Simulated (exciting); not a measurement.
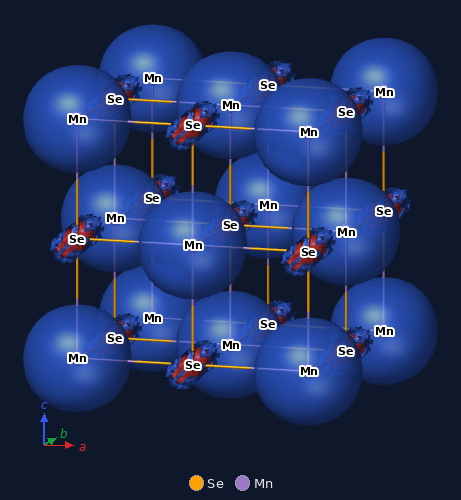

Figure. MnSe. Isosurfaces of the magnetisation density (up minus down) at +0.06 (blue) and −0.06 e/Å³ (red), seen slightly off an axis. Sticks mark near contacts.

Space group Fm-3m; a structure from a database of computed crystals, not necessarily the ambient phase; spin-polarised.

The calculation used exciting Kohn-Sham DFT of a periodic cell, PBE, all-electron LAPW+lo, shipped species files (exciting sodium).

The calculation treats all electrons.

```
Se Mn
1.0
     5.46858    0.00000    0.00000
     0.00000    5.46858    0.00000
     0.00000    0.00000    5.46858
Se Mn
4 4
Direct
  0.50000 0.00000 0.00000
  0.00000 0.50000 0.00000
  0.00000 0.00000 0.50000
  0.50000 0.50000 0.50000
  0.00000 0.00000 0.00000
  0.50000 0.50000 0.00000
  0.50000 0.00000 0.50000
  0.00000 0.50000 0.50000
```

### Which atoms carry the moments, and with what signs?

The spin density sits on Mn: +4.0 μB (×4) in one cell of 8 atoms, with smaller moments on Se (up to +0.07 μB): parallel moments, as they must be, since the calculation's own cell holds one magnetic site. The cell of the calculation (2 atoms) carries 4.7 μB of net spin moment.

Timing: the PBE single point behind this (2 atoms in its input) took 3.8 min (wall time) on one thread of Intel Xeon Platinum 8375C (Ice Lake). Launch command: `OMP_NUM_THREADS=1 exciting_smp`. The host was shared with other jobs.
